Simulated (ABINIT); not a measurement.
# A GW run on GeSe (Pnma) in ABINIT, with inputs changed

What do changed inputs do to GW on GeSe (Pnma)?

Method: PBE and many-body steps on it, plane waves, in ABINIT 10.8.3.

The database entry behind the starting cell differs from later determinations by our own check (about 0.3 % short), so it need not match the best structure at ambient conditions.

## (1) The starting structure

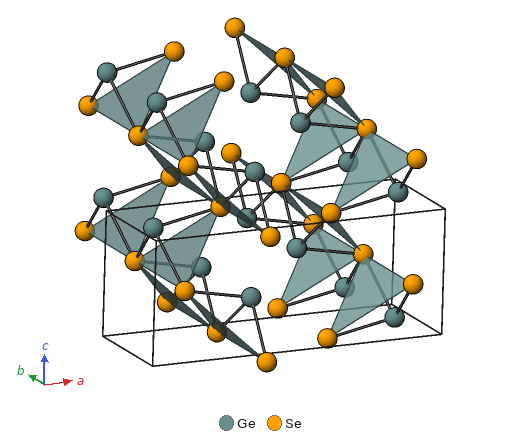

The starting structure, seen slightly off an axis (germanium teal, selenium orange). 1×2×2 cells are drawn. Some periodic images of atoms are drawn too.

The cell and positions come from the Crystallography Open Database and are kept as given unless a step says otherwise.

## (2) Screening, 1×4×2 mesh, 125 bands, screening to 87.1 eV

This step: ABINIT 10.8.3; RPA screening on PBE, plane waves, norm-conserving pseudopotentials.

The RPA dielectric matrix is built and inverted for each q.

The input, run.abi:

```
acell 3*1.0 Angstrom
rprim 
  10.790000000000 0.000000000000 0.000000000000
  0.000000000000 3.820000000000 0.000000000000
  0.000000000000 0.000000000000 4.380000000000
ntypat 2
znucl 32 34
natom 8
typat 1 1 1 1 2 2 2 2
xred 
  0.121000000000 0.750000000000 0.894000000000
  0.621000000000 0.750000000000 0.606000000000
  0.379000000000 0.250000000000 0.394000000000
  0.879000000000 0.250000000000 0.106000000000
  0.852000000000 0.750000000000 0.497000000000
  0.352000000000 0.750000000000 0.003000000000
  0.648000000000 0.250000000000 0.997000000000
  0.148000000000 0.250000000000 0.503000000000
pp_dirpath "pseudos"
pseudos "Ge.upf, Se.upf"
ecut 39
ngkpt 1 4 2
nshiftk 1
shiftk 0 0 0
kptopt 1
chksymbreak 0
istwfk *1
occopt 1
irdwfk 1
optdriver 3
nband 125
ecuteps 3.2
inclvkb 2
awtr 1
symchi 1
indata_prefix "in"
outdata_prefix "out"
tmpdata_prefix "tmp"
```

Launch:

```
OMP_NUM_THREADS=1 mpirun -n 4 abinit run.abi > log
```

Output:

```text
.Version 10.8.3 of ABINIT. v10.8.2 released Aug 2026.

 Symmetries : space group Pn m a (# 62); Bravais oP (primitive ortho.)
[... echo of the input left out ...]
== DATASET  1 ==================================================================
-   mpi_nproc: 4, omp_nthreads: 1 (-1 if OMP is not activated)

--- !DatasetInfo
iteration_state: {dtset: 1, }
dimensions: {natom: 8, nkpt: 6, mband: 125, nsppol: 1, nspinor: 1, nspden: 1, mpw: 14187, }
cutoff_energies: {ecut:  39.0, pawecutdg:  -1.0, }
electrons: {nelect:   1.20000000E+02, charge:   0.00000000E+00, occopt:   1.00000000E+00, tsmear:   1.00000000E-02, }

 SCREENING: Calculation of the susceptibility and dielectric matrices

 Based on a program developped by R.W. Godby, V. Olevano, G. Onida, and L. Reining.
 Incorporated in ABINIT by V. Olevano, G.-M. Rignanese, and M. Torrent.
.Using double precision arithmetic ; gwpc =  8

[... cell and pseudopotentials left out ...]
--------------------------------------------------------------------------------

 ==== K-mesh for the wavefunctions ====
 Number of points in the irreducible wedge :     6
[... list of points left out ...]
 Together with  8 symmetry operations and time-reversal symmetry
 yields     8 points in the full Brillouin Zone.

 ==== Q-mesh for the screening function ====
 Number of points in the irreducible wedge :     6
[... list of points left out ...]
 Together with  8 symmetry operations and time-reversal symmetry
 yields     8 points in the full Brillouin Zone.

 setmesh: FFT mesh size selected  =    80x   30x   32
          total number of points  =        76800

 vcoul_init : cutoff-mode = AUXILIARY_FUNCTION
 q-points for optical limit:   1
     1)      0.000010    0.000020    0.000030

- screening: taking advantage of time-reversal symmetry
- Maximum band index for partially occupied states nbvw = 60
- Remaining bands to be divided among processors   nbcw = 65
- Number of bands treated by each node ~16

 Number of electrons calculated from density =  120.0000; Expected =  120.0000
 average of density, n =  0.098498
 r_s =    1.3433
 omega_plasma =   30.2739 [eV]

 calculating chi0 at frequencies [eV] :
  1    0.000000E+00    0.000000E+00
  2    0.000000E+00    3.027391E+01

--------------------------------------------------------------------------------
  q-point number  1        q = ( 0.000000, 0.000000, 0.000000) [r.l.u.]
--------------------------------------------------------------------------------
[... chi0 elements left out ...]
 For q-point:  0.000010 0.000020 0.000030
  dielectric constant =  13.7602
  dielectric constant without local fields =  16.0233

  Average fulfillment of the sum rule on Im[epsilon] for q-point    1 :     30.27  [%]
[... wings left out ...]
  q-point number  2        q = ( 0.000000, 0.250000, 0.000000) [r.l.u.]
--------------------------------------------------------------------------------
[... chi0 elements left out ...]
  Average fulfillment of the sum rule on Im[epsilon] for q-point    2 :     32.73  [%]

 [... 4 further q-points ...]
```

Elapsed: 2.4 min, on 4 MPI ranks of Arm Neoverse V1, shared host; peak memory 3.3 GiB; 9.8 min of CPU time.

Numbers from this step:

```
ε∞ with local fields, on this mesh, along the program's q direction : 13.76
the same without local fields                                       : 16.02
plasma frequency                                                    : 30.27 eV
plane waves in the screening matrix                                 : 335
```

Local fields lower ε∞ by 14 %. On a Γ-centred mesh this coarse the value itself is usually too large, while a short band sum pulls it down.

## (3) Base

The self-energy is evaluated for the states that the input lists, and the levels follow from it, in one-shot runs by the linearised quasiparticle equation.

This step: G0W0 on PBE, plane waves, norm-conserving pseudopotentials.

run.abi: that of step 2 with these lines changed.

```diff
@@ -29,8 +29,15 @@
 irdwfk 1
-optdriver 3
+optdriver 4
 nband 125
+gwcalctyp 0
+ecutsigx 39
+symsigma 1
+nkptgw 1
+kptgw 
+  0.0000000000 0.0000000000 0.0000000000
+bdgw 
+  59 62
 ecuteps 3.2
-inclvkb 2
-awtr 1
-symchi 1
+irdscr 1
+ppmodel 1
 indata_prefix "in"
```

Output:

```text
.Version 10.8.3 of ABINIT. v10.8.2 released Aug 2026.

 Symmetries : space group Pn m a (# 62); Bravais oP (primitive ortho.)
[... echo of the input left out ...]
== DATASET  1 ==================================================================
-   mpi_nproc: 4, omp_nthreads: 1 (-1 if OMP is not activated)

--- !DatasetInfo
iteration_state: {dtset: 1, }
dimensions: {natom: 8, nkpt: 6, mband: 125, nsppol: 1, nspinor: 1, nspden: 1, mpw: 14187, }
cutoff_energies: {ecut:  39.0, pawecutdg:  -1.0, }
electrons: {nelect:   1.20000000E+02, charge:   0.00000000E+00, occopt:   1.00000000E+00, tsmear:   1.00000000E-02, }

 SIGMA: Calculation of the GW corrections

 Based on a program developped by R.W. Godby, V. Olevano, G. Onida, and L. Reining.
 Incorporated in ABINIT by V. Olevano, G.-M. Rignanese, and M. Torrent.
.Using double precision arithmetic ; gwpc =  8

[... cell and pseudopotentials left out ...]
--------------------------------------------------------------------------------

 ==== K-mesh for the wavefunctions ====
 Number of points in the irreducible wedge :     6
[... list of points left out ...]
 Together with  8 symmetry operations and time-reversal symmetry
 yields     8 points in the full Brillouin Zone.

 ==== Q-mesh for screening function ====
 Number of points in the irreducible wedge :     6
[... list of points left out ...]
 Together with  8 symmetry operations and time-reversal symmetry
 yields     8 points in the full Brillouin Zone.

 vcoul_init : cutoff-mode = AUXILIARY_FUNCTION
 q-points for optical limit:   1
     1)      0.000010    0.000020    0.000030
 setmesh: FFT mesh size selected  =   128x   54x   60
          total number of points  =       414720

 Number of electrons calculated from density =  120.0000; Expected =  120.0000
 average of density, n =  0.098498
 r_s =    1.3433
 omega_plasma =   30.2739 [eV]

 === KS Band Gaps ===
  >>>> For spin  1
   Minimum direct gap =   0.7267 [eV], located at k-point      :   0.0000  0.0000  0.0000
   Fundamental gap    =   0.7267 [eV], Top of valence bands at :   0.0000  0.0000  0.0000
                                       Bottom of conduction at :   0.0000  0.0000  0.0000
 SIGMA fundamental parameters:
 PLASMON POLE MODEL  1
 number of plane-waves for SigmaX                14187
 number of plane-waves for SigmaC and W            335
 number of plane-waves for wavefunctions         14187
 number of bands                                   125
 number of independent spin polarizations            1
 number of spinorial components                      1
 number of k-points in IBZ                           6
 number of q-points in IBZ                           6
 number of symmetry operations                       8
 number of k-points in BZ                            8
 number of q-points in BZ                            8
 number of frequencies for dSigma/dE                 9
 frequency step for dSigma/dE [eV]                0.25
 number of omega for Sigma on real axis              0
 max omega for Sigma on real axis  [eV]           0.00
 zcut for avoiding poles [eV]                     0.10

 EPSILON^-1 parameters (SCR file):
 dimension of the eps^-1 matrix on file            335
 dimension of the eps^-1 matrix used               335
 number of plane-waves for wavefunctions         14187
 number of bands                                   125
 number of q-points in IBZ                           6
 number of frequencies                               2
 number of real frequencies                          1
 number of imag frequencies                          1

 matrix elements of self-energy operator (all in [eV])

 Perturbative Calculation

--- !SelfEnergy_ee
iteration_state: {dtset: 1, }
kpoint     : [   0.000,    0.000,    0.000, ]
spin       : 1
KS_gap     :    0.727
QP_gap     :    1.416
Delta_QP_KS:    0.690
data: !SigmaeeData |
     Band     E0 <VxcDFT>   SigX SigC(E0)      Z dSigC/dE  Sig(E)    E-E0       E
       59   3.447 -13.008 -16.169   2.606   0.783  -0.278 -13.443  -0.434   3.013
       60   4.181 -13.571 -16.286   2.225   0.788  -0.269 -13.957  -0.385   3.796
       61   4.908 -10.956  -7.582  -2.991   0.795  -0.258 -10.651   0.304   5.213
       62   6.933 -10.862  -7.272  -3.071   0.799  -0.251 -10.447   0.415   7.348

== END DATASET(S) ==============================================================
================================================================================

 -outvars: echo values of variables after computation  --------
           etotal      0.0000000000E+00
            nband         125
             nkpt           6
          spgroup          62
 [... the other variables as echoed above ...]

 Calculation completed.
```

Run time: 12 s. Hardware: 4 MPI ranks; peak memory 2.2 GiB; 49 s of CPU time.

This step gave:

* G0W0 gap on the points computed: 1.417 eV
* starting gap on the mesh: 0.7265 eV
* k of the valence top: 0, 0, 0
* k of the conduction bottom: 0, 0, 0
* Z at the valence top: 0.788
* Z at the conduction bottom: 0.795
* least direct G0W0 gap on the computed points: 1.417 eV

The gap on the mesh goes from 0.73 eV to 1.42 eV, a correction of +0.69 eV.

## (4) Smaller part of the screening matrix

run.abi: that of step 3 with these lines changed.

```diff
@@ -39,3 +39,3 @@
   59 62
-ecuteps 3.2
+ecuteps 0.8
 irdscr 1
```

Output:

```text
.Version 10.8.3 of ABINIT. v10.8.2 released Aug 2026.

 Symmetries : space group Pn m a (# 62); Bravais oP (primitive ortho.)
[... echo of the input left out ...]
== DATASET  1 ==================================================================
-   mpi_nproc: 4, omp_nthreads: 1 (-1 if OMP is not activated)

--- !DatasetInfo
iteration_state: {dtset: 1, }
dimensions: {natom: 8, nkpt: 6, mband: 125, nsppol: 1, nspinor: 1, nspden: 1, mpw: 14187, }
cutoff_energies: {ecut:  39.0, pawecutdg:  -1.0, }
electrons: {nelect:   1.20000000E+02, charge:   0.00000000E+00, occopt:   1.00000000E+00, tsmear:   1.00000000E-02, }

 SIGMA: Calculation of the GW corrections

 Based on a program developped by R.W. Godby, V. Olevano, G. Onida, and L. Reining.
 Incorporated in ABINIT by V. Olevano, G.-M. Rignanese, and M. Torrent.
.Using double precision arithmetic ; gwpc =  8

[... cell and pseudopotentials left out ...]
--------------------------------------------------------------------------------

 ==== K-mesh for the wavefunctions ====
 Number of points in the irreducible wedge :     6
[... list of points left out ...]
 Together with  8 symmetry operations and time-reversal symmetry
 yields     8 points in the full Brillouin Zone.

 ==== Q-mesh for screening function ====
 Number of points in the irreducible wedge :     6
[... list of points left out ...]
 Together with  8 symmetry operations and time-reversal symmetry
 yields     8 points in the full Brillouin Zone.

 vcoul_init : cutoff-mode = AUXILIARY_FUNCTION
 q-points for optical limit:   1
     1)      0.000010    0.000020    0.000030
 setmesh: FFT mesh size selected  =   128x   54x   60
          total number of points  =       414720

 Number of electrons calculated from density =  120.0000; Expected =  120.0000
[...]
number of k-points in IBZ                           6
 number of q-points in IBZ                           6
 number of symmetry operations                       8
 number of k-points in BZ                            8
 number of q-points in BZ                            8
 number of frequencies for dSigma/dE                 9
 frequency step for dSigma/dE [eV]                0.25
 number of omega for Sigma on real axis              0
 max omega for Sigma on real axis  [eV]           0.00
 zcut for avoiding poles [eV]                     0.10

 EPSILON^-1 parameters (SCR file):
 dimension of the eps^-1 matrix on file            335
 dimension of the eps^-1 matrix used                45
 number of plane-waves for wavefunctions         14187
 number of bands                                   125
 number of q-points in IBZ                           6
 number of frequencies                               2
 number of real frequencies                          1
 number of imag frequencies                          1

 matrix elements of self-energy operator (all in [eV])

 Perturbative Calculation

--- !SelfEnergy_ee
iteration_state: {dtset: 1, }
kpoint     : [   0.000,    0.000,    0.000, ]
spin       : 1
KS_gap     :    0.727
QP_gap     :    1.341
Delta_QP_KS:    0.614
data: !SigmaeeData |
     Band     E0 <VxcDFT>   SigX SigC(E0)      Z dSigC/dE  Sig(E)    E-E0       E
       59   3.447 -13.008 -16.169   2.555   0.798  -0.253 -13.492  -0.483   2.964
       60   4.181 -13.571 -16.286   2.207   0.804  -0.243 -13.980  -0.408   3.773
       61   4.908 -10.956  -7.582  -3.119   0.806  -0.240 -10.750   0.206   5.114
       62   6.933 -10.862  -7.272  -3.134   0.809  -0.236 -10.493   0.369   7.302

== END DATASET(S) ==============================================================
================================================================================

 -outvars: echo values of variables after computation  --------
           etotal      0.0000000000E+00
            nband         125
             nkpt           6
          spgroup          62
 [... the other variables as echoed above ...]

 Calculation completed.
```

Elapsed: 8.4 s, on 4 MPI ranks; peak memory 2.1 GiB; 33 s of CPU time.

Numbers from this step:

```
G0W0 gap on the points computed              : 1.341 eV
starting gap on the mesh                     : 0.7265 eV
k of the valence top                         : 0, 0, 0
k of the conduction bottom                   : 0, 0, 0
Z at the valence top                         : 0.804
Z at the conduction bottom                   : 0.806
least direct G0W0 gap on the computed points : 1.341 eV
```

## (5) Broadening of the poles

run.abi: that of step 4 with these lines changed.

```diff
@@ -39,5 +39,6 @@
   59 62
-ecuteps 0.8
+ecuteps 3.2
 irdscr 1
 ppmodel 1
+zcut 1.0 eV
 indata_prefix "in"
```

Output:

```text
.Version 10.8.3 of ABINIT. v10.8.2 released Aug 2026.

 Symmetries : space group Pn m a (# 62); Bravais oP (primitive ortho.)
[... echo of the input left out ...]
== DATASET  1 ==================================================================
-   mpi_nproc: 4, omp_nthreads: 1 (-1 if OMP is not activated)

--- !DatasetInfo
iteration_state: {dtset: 1, }
dimensions: {natom: 8, nkpt: 6, mband: 125, nsppol: 1, nspinor: 1, nspden: 1, mpw: 14187, }
cutoff_energies: {ecut:  39.0, pawecutdg:  -1.0, }
[...]
60   4.181 -13.571 -16.286   2.225   0.788  -0.269 -13.957  -0.385   3.796
       61   4.908 -10.956  -7.582  -2.991   0.795  -0.258 -10.651   0.304   5.213
       62   6.933 -10.862  -7.272  -3.071   0.799  -0.251 -10.447   0.415   7.348

== END DATASET(S) ==============================================================
================================================================================

 -outvars: echo values of variables after computation  --------
           etotal      0.0000000000E+00
            nband         125
             nkpt           6
          spgroup          62
 [... the other variables as echoed above ...]

 Calculation completed.
```

Run time: 12 s. Hardware: 4 MPI ranks; peak memory 2.2 GiB.

This step gave:

- G0W0 gap on the points computed: 1.417 eV
- starting gap on the mesh: 0.7265 eV
- k of the valence top: 0, 0, 0
- k of the conduction bottom: 0, 0, 0
- least direct G0W0 gap on the computed points: 1.417 eV

Against G0W0 in ABINIT (1×4×2 mesh, 125 bands, screening to 87.1 eV, Godby-Needs plasmon pole), the gap moves by +0.000 eV.

## (6) Fewer bands in the self-energy

run.abi: that of step 5 with these lines changed.

```diff
@@ -30,3 +30,3 @@
 optdriver 4
-nband 125
+nband 70
 gwcalctyp 0
@@ -42,3 +42,2 @@
 ppmodel 1
-zcut 1.0 eV
 indata_prefix "in"
```

Output:

```text
.Version 10.8.3 of ABINIT. v10.8.2 released Aug 2026.

 Symmetries : space group Pn m a (# 62); Bravais oP (primitive ortho.)
[... echo of the input left out ...]
== DATASET  1 ==================================================================
-   mpi_nproc: 4, omp_nthreads: 1 (-1 if OMP is not activated)

--- !DatasetInfo
iteration_state: {dtset: 1, }
dimensions: {natom: 8, nkpt: 6, mband: 70, nsppol: 1, nspinor: 1, nspden: 1, mpw: 14187, }
cutoff_energies: {ecut:  39.0, pawecutdg:  -1.0, }
electrons: {nelect:   1.20000000E+02, charge:   0.00000000E+00, occopt:   1.00000000E+00, tsmear:   1.00000000E-02, }

 SIGMA: Calculation of the GW corrections

 Based on a program developped by R.W. Godby, V. Olevano, G. Onida, and L. Reining.
 Incorporated in ABINIT by V. Olevano, G.-M. Rignanese, and M. Torrent.
.Using double precision arithmetic ; gwpc =  8

[... cell and pseudopotentials left out ...]
--------------------------------------------------------------------------------

 ==== K-mesh for the wavefunctions ====
 Number of points in the irreducible wedge :     6
[... list of points left out ...]
 Together with  8 symmetry operations and time-reversal symmetry
 yields     8 points in the full Brillouin Zone.

 ==== Q-mesh for screening function ====
 Number of points in the irreducible wedge :     6
[... list of points left out ...]
 Together with  8 symmetry operations and time-reversal symmetry
 yields     8 points in the full Brillouin Zone.

 vcoul_init : cutoff-mode = AUXILIARY_FUNCTION
 q-points for optical limit:   1
     1)      0.000010    0.000020    0.000030
 setmesh: FFT mesh size selected  =   128x   54x   60
          total number of points  =       414720

 Number of electrons calculated from density =  120.0000; Expected =  120.0000
[...]
number of k-points in IBZ                           6
 number of q-points in IBZ                           6
 number of symmetry operations                       8
 number of k-points in BZ                            8
 number of q-points in BZ                            8
 number of frequencies for dSigma/dE                 9
 frequency step for dSigma/dE [eV]                0.25
 number of omega for Sigma on real axis              0
 max omega for Sigma on real axis  [eV]           0.00
 zcut for avoiding poles [eV]                     0.10

 EPSILON^-1 parameters (SCR file):
 dimension of the eps^-1 matrix on file            335
 dimension of the eps^-1 matrix used               335
 number of plane-waves for wavefunctions         14187
 number of bands                                   125
 number of q-points in IBZ                           6
 number of frequencies                               2
 number of real frequencies                          1
 number of imag frequencies                          1

 matrix elements of self-energy operator (all in [eV])

 Perturbative Calculation

--- !SelfEnergy_ee
iteration_state: {dtset: 1, }
kpoint     : [   0.000,    0.000,    0.000, ]
spin       : 1
KS_gap     :    0.727
QP_gap     :    1.462
Delta_QP_KS:    0.736
data: !SigmaeeData |
     Band     E0 <VxcDFT>   SigX SigC(E0)      Z dSigC/dE  Sig(E)    E-E0       E
       59   3.447 -13.008 -16.169   3.830   0.807  -0.240 -12.468   0.540   3.987
       60   4.181 -13.571 -16.286   3.538   0.815  -0.228 -12.900   0.671   4.852
       61   4.908 -10.956  -7.582  -1.665   0.823  -0.215  -9.549   1.407   6.315
       62   6.933 -10.862  -7.272  -1.455   0.838  -0.193  -9.073   1.789   8.723

== END DATASET(S) ==============================================================
================================================================================

 -outvars: echo values of variables after computation  --------
           etotal      0.0000000000E+00
            nband          70
             nkpt           6
          spgroup          62
 [... the other variables as echoed above ...]

 Calculation completed.
```

Elapsed: 10 s, on 4 MPI ranks; peak memory 2.2 GiB.

This step gave:

```yaml
g0w0_gap_on_the_points_computed: 1.463 eV
starting_gap_on_the_mesh: 0.7265 eV
k_of_the_valence_top: 0, 0, 0
k_of_the_conduction_bottom: 0, 0, 0
z_at_the_valence_top: 0.815
z_at_the_conduction_bottom: 0.823
least_direct_g0w0_gap_on_the_computed_points: 1.463 eV
```

[end of part 1 of 2]

[Paths, hosts, dates, memory and timing lines, banners, echoed tables and standing remarks are left out of the program output.]

[Logs are printed without paths, hosts, clocks, repeated set-up lines and the standing remarks that a program may print on its own settings, such as how far it seeks lower states.]

[Runs of the session that timed out or met a known fault of the program may be left out.]

[Hosts, paths, dates, database ids (printed as entryN), source tags and the programs' standing remarks are cut or masked in the printed files.]

[G0W0 gaps are taken among the corrected bands and points alone; a level outside them can change the order at an edge.]

[Where the unnamed code stands beside ABINIT at settings called matched, ABINIT's density can come from a denser mesh and the files from another edition; pairs whose starting gaps differed by over 0.03 eV were left out, so agreement reads better than it is.]
